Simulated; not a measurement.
**CrIr3: one candidate structure**

Aim: relax CrIr3 from this start, structure listed in a database for this formula (Pm-3m, No. 221), and see where it ends.

Method: DFT PBE, scalar-relativistic, plane waves, PAW.

### Step 1. The structure to begin with

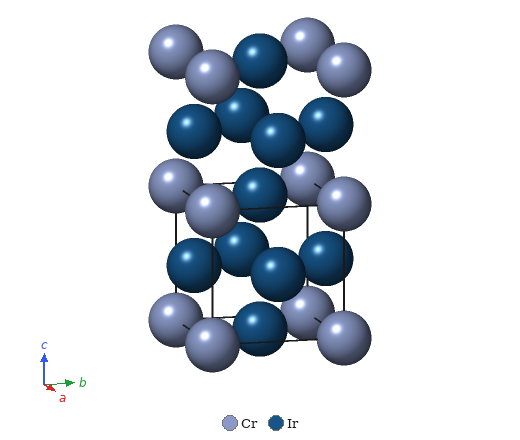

The starting structure, seen slightly off an axis (chromium light blue, iridium blue). 1×1×2 cells are drawn. Atoms on the faces are drawn again on the opposite ones.

Coordinates:

```cif
data_structure
_symmetry_space_group_name_H-M 'Pm-3m'
_symmetry_Int_Tables_number 221
_cell_length_a 3.8141
_cell_length_b 3.8141
_cell_length_c 3.8141
_cell_angle_alpha 90.000
_cell_angle_beta 90.000
_cell_angle_gamma 90.000
_cell_volume 55.49
loop_
_atom_site_label
_atom_site_type_symbol
_atom_site_symmetry_multiplicity
_atom_site_Wyckoff_symbol
_atom_site_fract_x
_atom_site_fract_y
_atom_site_fract_z
_atom_site_occupancy
Cr1 Cr 1 a 0.00000 0.00000 0.00000 1
Ir1 Ir 3 c 0.00000 0.50000 0.50000 1
```

### Step 2. Quick check of gap, pressure and forces

input.yaml

```yaml
crystal:
  lattice:
    - [3.8141374133, 0.0, 0.0]
    - [0.0, 3.8141374133, 0.0]
    - [0.0, 0.0, 3.8141374133]
  atoms:
    - { symbol: Cr, position: [0.0, 0.0, 0.0], spin: 3.0 }
    - { symbol: Ir, position: [0.0, 0.5, 0.5] }
    - { symbol: Ir, position: [0.5, 0.5, 0.0] }
    - { symbol: Ir, position: [0.5, 0.0, 0.5] }
basis:
  ecutwfc: 420
kpoints:
  mp_grid: { grid: [6, 6, 6] }
hamiltonian:
  xc: pbe
scf:
  occupations: { method: gaussian, width: 0.1 }
  lower_state_search: "off"
output:
  forces: true
  stress: true
  eigenvalues: true
  populations: true
magnetization:
  spin_polarized: true
```

Command:

```
> dft run input.yaml --threads 1 --pin off --max-ram 2560MiB --backend cpu --events-out ev --progress --plain --runs-dir out
```

Output (excerpt; [...] marks lines left out):

```text
[...]
SCF converged after 15 iterations
an eigenvalue changed by more than its tolerance at an iteration that met the thresholds in force, so the SCF went on 1 time: the last check found none over its tolerance
Magnetization: 1.2392 μB (33.1196 up, 31.8804 down)
Absolute magnetization: 2.3937 μB (∫|ρ↑−ρ↓|, with the PAW one-centre terms)
Spin contamination: 0.2999 ħ² per cell (⟨S²⟩ above its minimum at these occupations)
Per-site moments (μB) at R_I (Å): [(1.7268134601005725, 1.1125135020952208), (-0.1725362780205044, 1.1125135020952208), (-0.1725362780205042, 1.1125135020952208), (-0.17253627802050472, 1.1125135020952208)]
Free energy (F): -39184.551839 eV
[...]
E sigma→0 (E₀):  -39184.540332 eV
Entropy (-TS):   -0.023014 eV (-5.754 meV/atom)
Fermi energy:    23.496234 eV
[...]
--- Forces (eV/Å), atoms counted from 1 ---
  atom   1  Cr    -0.00000000    -0.00000000    -0.00000000
  atom   2  Ir     0.00000000    -0.00000000     0.00000000
  atom   3  Ir     0.00000000     0.00000000     0.00000000
  atom   4  Ir     0.00000000    -0.00000000     0.00000000
[...]
--- Stress (GPa, compression-positive) ---
        1.574962       0.000000       0.000000
        0.000000       1.574962       0.000000
        0.000000       0.000000       1.574962
  P = ⅓ Tr σ = 1.5750 GPa (15.750 kbar)
--- Band table (eV; the first three rows and the last of 40) ---
[...]
--- Löwdin populations: 4 sites ---
  site symbol       q [e]    m [muB]
     0     Cr     13.9590     1.8121
     1     Ir     16.7763    -0.1867
     2     Ir     16.7763    -0.1867
     3     Ir     16.7763    -0.1867
  spilling = 0.010953 (of n_electrons = 65.000000)
```

Run time: 9.1 s. Hardware: 1 thread of Arm Neoverse V2, shared host; peak memory 0.36 GiB.

By site:

```
atom  moment in the atom's sphere (μB)  Löwdin electrons
 Cr1                              1.73             13.96
 Ir2                             -0.17             16.78
 Ir3                             -0.17             16.78
 Ir4                             -0.17             16.78
```

The Löwdin counts miss 0.71 of the 65 electrons, which the atomic orbitals do not span, so they are no charges.

Read-out: pressure 1.6 GPa, largest force 0.00 eV/Å, gap on this mesh none (metal). By this gap the next run takes a mesh of 12×12×12.

### Step 3. Relaxing cell and atoms

input.yaml

```yaml
crystal:
  lattice:
    - [3.8141374133, 0.0, 0.0]
    - [0.0, 3.8141374133, 0.0]
    - [0.0, 0.0, 3.8141374133]
  atoms:
    - { symbol: Cr, position: [0.0, 0.0, 0.0], spin: 1.9 }
    - { symbol: Ir, position: [0.0, 0.5, 0.5], spin: -0.19 }
    - { symbol: Ir, position: [0.5, 0.5, 0.0], spin: -0.19 }
    - { symbol: Ir, position: [0.5, 0.0, 0.5], spin: -0.19 }
basis:
  ecutwfc: 420
kpoints:
  mp_grid: { grid: [12, 12, 12] }
hamiltonian:
  xc: pbe
scf:
  occupations: { method: gaussian, width: 0.1 }
output:
  forces: true
  stress: true
  eigenvalues: true
  populations: true
magnetization:
  spin_polarized: true
relax:
  adjacent_minimum: "off"
  f_tol: 0.01
  max_steps: 80
  cell: { stress_tol: 0.05 }
```

Command:

```
> dft run input.yaml --threads 1 --pin off --max-ram 2560MiB --backend cpu --events-out ev --progress --plain --runs-dir out
```

Output:

```text
Warning: RAYON_NUM_THREADS=1 ignored (pool sized by the plan → 1); use --threads N
Engine: dft, aarch64-unknown-linux-gnu
Pseudopotentials: kind: paw
Pseudopotential: Cr, paw, valence charge 14, recommended cutoff 420 eV (normal), Cr.paw
Pseudopotential: Ir, paw, valence charge 17, recommended cutoff 420 eV (normal), Ir.paw
Functional definition: PBE
  parameter kappa = 0.804
  parameter beta = 0.06672455060314922
  exchange = pbe_x(kappa = kappa, mu = beta*pi^2/3)
  correlation = pbe_c(beta = beta)
Crystal: 4 atoms, lattice volume = 55.487 Å³
Basis set: ecut = 420 eV, 1045 PW (Γ), exchange–correlation on 54×54×54 points (8 copies of the dense FFT grid, shifted against one another)
Bands: 41, of which v1, the nominal top of the filled ones, is band 33 counted from 1 (32 counted from 0)
Symmetry: 48 space group operations
Space group: Pm-3m (ITA 221), of the structure as read, at distance tolerance 3.8e-5 Å
Magnetic group: BNS 221.92 (UNI 1594), of the structure as read, at distance tolerance 3.8e-5 Å
k-points: 84 of 1728
Non-local potential: Cr, projectors of the file, l = 0: 3, l = 1: 2, l = 2: 3, l = 3: 1
Non-local potential: Ir, projectors of the file, l = 0: 3, l = 1: 2, l = 2: 2, l = 3: 1
PAW form: soft (Blöchl's): semilocal exchange-correlation on the pseudo side does not see the compensation charge
PAW one-centre angular grid: Cr, 590 points (default); XC on 64 Gauss nodes
PAW one-centre angular grid: Ir, 590 points (default); XC on 64 Gauss nodes
Initial density: superposition of atomic densities (chi_scale 0.1, normalization cell, long waves kept (reshape's long-wave potential 0.00 eV rms))
Starting moments: Σ|m| = 2.47 μB on 4 of 4 sites
Initial wavefunctions: pseudopotential atomic-orbital guess
Functional: x = pbe(κ = 0.804, μ = 0.2195149727645171), c = pbe(β = 0.06672455060314922)
SCF iter   1: F=—  HF=-39186.230620 eV  |F-HF|=—  |Δ(HF+E_count)|=         —  Δρ=4.84e-2 (↑4.84e-2 ↓4.55e-2)  dr2=4.23e0  dr2_m=3.28e-2  M=1.075 μB ∫|m|=2.116 μB  β_m=0.30  ethr=3.10e-3  ⟨swp⟩=4.9  Hψ=21128  notcnv=0
Mixer restart at iter 1: flushing history
preconditioner: auto → Kerker (q_TF=auto, 2.801 Å⁻¹)  [metal: Δε(μ)=0.008 eV  Ē_g=6.986 eV  σ=0.100 eV  W_gap=0.04  n_scr=18 (ndim 8)  ℏωp=28.6 eV  f_vac=0.000  D(μ)=3.31/eV (n_scr^D=26)]
spin=Collinear: Kerker preconditioning applied to the charge; magnetization (m = ρ↑ − ρ↓) channel mixes plain (no charge-response kernel on spin).
SCF iter   2: F=—  HF=-39184.975166 eV  |F-HF|=—  |Δ(HF+E_count)|=    1.26e0  Δρ=3.04e-2 (↑2.83e-2 ↓3.04e-2)  dr2=1.68e0  dr2_m=1.42e-2  M=1.103 μB ∫|m|=2.158 μB  β_m=0.52  ethr=3.10e-3  ⟨swp⟩=2.1  Hψ=10004  notcnv=0  defer=275
SCF iter   3: F=—  HF=-39184.490896 eV  |F-HF|=—  |Δ(HF+E_count)|=   4.84e-1  Δρ=8.46e-3 (↑6.25e-3 ↓8.46e-3)  dr2=9.68e-2  dr2_m=3.35e-3  M=1.123 μB ∫|m|=2.202 μB  β_m=0.59  ethr=2.59e-3  ⟨swp⟩=2.0  Hψ=10558  notcnv=0  defer=277
SCF iter   4: F=—  HF=-39184.574685 eV  |F-HF|=—  |Δ(HF+E_count)|=         —  Δρ=5.80e-3 (↑5.41e-3 ↓5.80e-3)  dr2=1.77e-2  dr2_m=1.13e-2  M=1.150 μB ∫|m|=2.338 μB  β_m=0.59  ethr=1.49e-4  ⟨swp⟩=2.0  Hψ=9601  notcnv=0  defer=274
Mixer restart at iter 4: flushing history
SCF iter   5: F=—  HF=-39184.581589 eV  |F-HF|=—  |Δ(HF+E_count)|=   6.90e-3  Δρ=3.40e-3 (↑3.40e-3 ↓3.22e-3)  dr2=4.74e-3  dr2_m=4.22e-3  M=1.156 μB ∫|m|=2.368 μB  β_m=0.79  ethr=2.72e-5  ⟨swp⟩=2.5  Hψ=10249  notcnv=0  defer=280
SCF iter   6: F=—  HF=-39184.583730 eV  |F-HF|=—  |Δ(HF+E_count)|=   2.14e-3  Δρ=1.49e-3 (↑1.49e-3 ↓3.93e-4)  dr2=2.26e-3  dr2_m=1.82e-4  M=1.169 μB ∫|m|=2.419 μB  β_m=0.90  ethr=7.29e-6  ⟨swp⟩=2.0  Hψ=12762  notcnv=0  defer=281
SCF iter   7: F=—  HF=-39184.584144 eV  |F-HF|=—  |Δ(HF+E_count)|=   4.14e-4  Δρ=8.06e-4 (↑8.06e-4 ↓2.50e-4)  dr2=2.46e-4  dr2_m=6.45e-5  M=1.164 μB ∫|m|=2.411 μB  β_m=0.76  ethr=3.48e-6  ⟨swp⟩=2.0  Hψ=12016  notcnv=0  defer=281
SCF iter   8: F=—  HF=-39184.584061 eV  |F-HF|=—  |Δ(HF+E_count)|=   8.30e-5  Δρ=2.34e-4 (↑2.34e-4 ↓1.01e-4)  dr2=3.86e-5  dr2_m=1.15e-5  M=1.166 μB ∫|m|=2.415 μB  β_m=0.83  ethr=3.79e-7  ⟨swp⟩=2.0  Hψ=11953  notcnv=0  defer=281
SCF iter   9: F=—  HF=-39184.584063 eV  |F-HF|=—  |Δ(HF+E_count)|=   2.14e-6  Δρ=6.66e-5 (↑6.66e-5 ↓4.10e-5)  dr2=5.93e-6  dr2_m=1.35e-7  M=1.165 μB ∫|m|=2.415 μB  β_m=0.92  ethr=5.94e-8  ⟨swp⟩=2.2  Hψ=9777  notcnv=0  defer=281
SCF iter  10: F=—  HF=-39184.584065 eV  |F-HF|=—  |Δ(HF+E_count)|=   1.67e-6  Δρ=1.78e-5 (↑1.44e-5 ↓1.78e-5)  dr2=5.52e-7  dr2_m=6.24e-9  M=1.165 μB ∫|m|=2.416 μB  β_m=0.96  ethr=9.12e-9  ⟨swp⟩=1.9  Hψ=7848  notcnv=0  defer=281
SCF iter  11: F=—  HF=-39184.584065 eV  |F-HF|=—  |Δ(HF+E_count)|=   1.04e-7  Δρ=2.89e-6 (↑2.89e-6 ↓2.33e-6)  dr2=1.39e-8  dr2_m=1.35e-9  M=1.165 μB ∫|m|=2.416 μB  β_m=0.98  ethr=8.49e-10  ⟨swp⟩=2.0  Hψ=10022  notcnv=0  defer=281
SCF iter  12: F=-39184.584065 eV  HF=-39184.584065 eV  |F-HF|=9.10e-9  |Δ(HF+E_count)|=  8.80e-10  Δρ=2.22e-6 (↑2.22e-6 ↓1.31e-6)  dr2=9.57e-9  dr2_m=1.34e-10  M=1.165 μB ∫|m|=2.416 μB  ethr=2.13e-11  ⟨swp⟩=6.3  Hψ=20899  notcnv=0
SCF 1 converged in 12 iterations: F = -39184.584065 eV  dr2 = 9.57e-9
relax step   1: F+E_penalty+E_count = -39184.58406492 eV  Δ(F+E_penalty+E_count) = +0.000e0 eV  max|allowed force component| = 4.904e-29 eV/Å  Δτ_max = 0.0000 Å  P = +1.280 GPa  Ω = 55.487 Å³  (12 SCF iters, dr2 threshold 1.00e-7 eV, accepted)
[... 16 lines left out ...]
relax step   2: F+E_penalty+E_count = -39184.58329312 eV  Δ(F+E_penalty+E_count) = +7.718e-4 eV  max|allowed force component| = 7.889e-30 eV/Å  Δτ_max = 0.0000 Å  P = -1.563 GPa  Ω = 56.001 Å³  energy of the carried Pulay correction = -2.737e-4 eV  (9 SCF iters, dr2 threshold 4.00e-7 eV, rejected (line search))
[... 16 lines left out ...]
relax step   3: F+E_penalty+E_count = -39184.58484777 eV  Δ(F+E_penalty+E_count) = -7.829e-4 eV  max|allowed force component| = 7.889e-30 eV/Å  Δτ_max = 0.0000 Å  P = -0.014 GPa  Ω = 55.717 Å³  energy of the carried Pulay correction = -1.229e-4 eV  (12 SCF iters, accepted)
[... 13 lines left out ...]
relax step   4: F+E_penalty+E_count = -39184.58496943 eV  Δ(F+E_penalty+E_count) = -1.217e-4 eV  max|allowed force component| = 4.036e-29 eV/Å  Δτ_max = 0.0000 Å  P = -0.016 GPa  Ω = 55.717 Å³  stress off target by 1.59e-2 GPa  SCF on the basis re-selected at this cell (its energy is not comparable with the rows above)  (9 SCF iters)
basis re-selected at this cell: Δ(F+E_penalty+E_count) = -1.217e-4 eV, ΔP = -0.002 GPa vs the last step (what re-selecting the basis moved, of the pressure what is left beyond the Pulay correction that the steps carried, after the strain that the cell walked since its last selection, with what the two solves' SCF thresholds leave and, on support functions, any second-order correction that the steps lacked; it is no measure of the basis error at this ecutwfc). This SCF's stress stands 1.59e-2 GPa from its target on what of the cell is left free (relax.cell.stress_tol is 5.00e-2 GPa) and its largest allowed force component is 4.04e-29 eV/Å (relax.f_tol is 1.00e-2 eV/Å): within both
SCF converged after 9 iterations
Magnetization: 1.1690 μB (33.0845 up, 31.9155 down)
Absolute magnetization: 2.4423 μB (∫|ρ↑−ρ↓|, with the PAW one-centre terms)
Spin contamination: 0.3140 ħ² per cell (⟨S²⟩ above its minimum at these occupations)
Per-site moments (μB) at R_I (Å): [(1.7181370117805068, 1.1140499939874926), (-0.19018188532018193, 1.1140499939874926), (-0.1901818853201817, 1.1140499939874926), (-0.1901818853201819, 1.1140499939874926)]
Free energy (F): -39184.584969 eV
Harris-Foulkes:  -39184.584969 eV  (|F-HF|=7.28e-12)
Internal energy: -39184.568941 eV  (E = F + TS)
E sigma→0 (E₀):  -39184.576955 eV
Entropy (-TS):   -0.016029 eV (-4.007 meV/atom)
Fermi energy:    23.398164 eV
--- Per-component energies (eV) ---
  E_band       = -444.344290
  E_kinetic    = 2208.613517
  E_local      = -4510.225770  (includes V_loc(G=0)·N_el)
  E_nonlocal   = 296.247761
  E_hartree    = 1786.829191
  E_xc         = -943.648319
  E_vxc        = -1078.543993  (∫ρ·V_xc dr)
  E_paw        = -28864.782520  (= ΣΔE_a)
  E_vpaw       = -934.094760  (= ΣTr[D̂ρ^β])
  E_aug_tail   = 0.000540  (compensation charges beyond the density's cutoff)
  E_ewald      = -9157.603340
  E_smearing   = -0.016029  (= −TS)
  E_closure    = -0.000000  (closes the sum)
  Σ components = -39184.584969   (vs F -39184.584969, Δ=0.00e0)
--- Forces (eV/Å), atoms counted from 1 ---
  atom   1  Cr    -0.00000000     0.00000000     0.00000000
  atom   2  Ir    -0.00000000     0.00000000    -0.00000000
  atom   3  Ir     0.00000000    -0.00000000    -0.00000000
  atom   4  Ir     0.00000000    -0.00000000    -0.00000000
  max |Σ_I F_I| component: 4.89e-29 eV/Å
--- Stress (GPa, compression-positive) ---
       -0.015901      -0.000000      -0.000000
       -0.000000      -0.015901      -0.000000
       -0.000000      -0.000000      -0.015901
  P = ⅓ Tr σ = -0.0159 GPa (-0.159 kbar)
--- Band table (eV; the first three rows and the last of 168) ---
  k-point 0 ↑: bands = ["-69.0769", "-69.0062", "-69.0062", "-49.3369", "-26.2014", "-26.2014", "-26.2014", "-25.8319", "-25.8319", "-25.8319", "-25.6446", "-25.6446", "-25.6446", "-20.6625", "-20.6625", "-20.6625", "13.2318", "16.0552", "16.7446", "16.7446", "17.0438", "17.0438", "17.0438", "20.6009", "20.6009", "20.6009", "22.8144", "22.8144", "24.3715", "24.3715", "24.7777", "24.8211", "24.8211", "24.8211", "25.3909", "25.3909", "25.3909", "25.5440", "25.5440", "25.5440", "33.7454"]
[... 3 lines left out ...]
--- Relaxed structure (3 steps of the walk, 2 accepted, 1 SCFs on fresh bases) ---
  F+E_penalty+E_count = -39184.58496943 eV   max|allowed force component| = 4.036e-29 eV/Å   (the final SCF, on the basis selected at the relaxed cell)
  cell:  # Å, volume = 55.7169 Å³
    - [3.8194051167485505, 2.5679065925163143e-34, 0.0]
    - [2.5679065925163143e-34, 3.8194051167485505, 1.2839532962581572e-34]
    - [1.2839532962581572e-34, 1.2839532962581572e-34, 3.8194051167485505]
  atoms:
    - { symbol: Cr, position: [-1.0793450640878108e-47, 5.381775942820108e-49, 1.991657188364215e-65] }
    - { symbol: Ir, position: [-1.2722360020038851e-47, 0.5, 0.5] }
    - { symbol: Ir, position: [0.5, 0.5, 9.515042367928217e-49] }
    - { symbol: Ir, position: [0.5, 3.389065652396904e-48, 0.5] }
--- Löwdin populations: 4 sites ---
  site symbol       q [e]    m [muB]
     0     Cr     13.9662     1.8028
     1     Ir     16.7772    -0.2056
     2     Ir     16.7772    -0.2056
     3     Ir     16.7772    -0.2056
  spilling = 0.010801 (of n_electrons = 65.000000)
```

It took 1.9 min on 1 thread of Arm Neoverse V2, shared host; peak memory 0.55 GiB.

Relaxation path:

| step | energy from step 1 (eV/cell) | largest force component (eV/Å) | pressure (GPa) | volume (Å³) |
| --- | --- | --- | --- | --- |
| 1 | 0.0000 | 0.0000 | 1.28 | 55.49 |
| 2 | 0.0008 | 0.0000 | -1.56 | 56.00 |
| 3 | -0.0008 | 0.0000 | -0.01 | 55.72 |
| 4 | -0.0009 | 0.0000 | -0.02 | 55.72 |

Step 1 is the start. Step 4 repeats the geometry before it on a plane-wave basis chosen anew for that cell, so its energy need not be comparable with the rows above. Step 2 was tried and not accepted.

|  | before | after | change |
| --- | --- | --- | --- |
| a (Å) | 3.814 | 3.819 | +0.1 % |
| b (Å) | 3.814 | 3.819 | +0.1 % |
| c (Å) | 3.814 | 3.819 | +0.1 % |
| volume (Å³/atom) | 13.87 | 13.93 | +0.4 % |
| shortest distance (Å) | 2.697 | 2.701 | +0.1 % |
| space group (0.01 Å) | Pm-3m | Pm-3m | same |

Forces and stress were held to the start's 48 operations: a distortion of lower symmetry was not tested.

Site by site:

```
atom  moment in the atom's sphere (μB)  Löwdin electrons
 Cr1                              1.72             13.97
 Ir2                             -0.19             16.78
 Ir3                             -0.19             16.78
 Ir4                             -0.19             16.78
```

The Löwdin counts miss 0.70 of the 65 electrons, which the atomic orbitals do not span, so they are no charges.

[end of part 1 of 2]
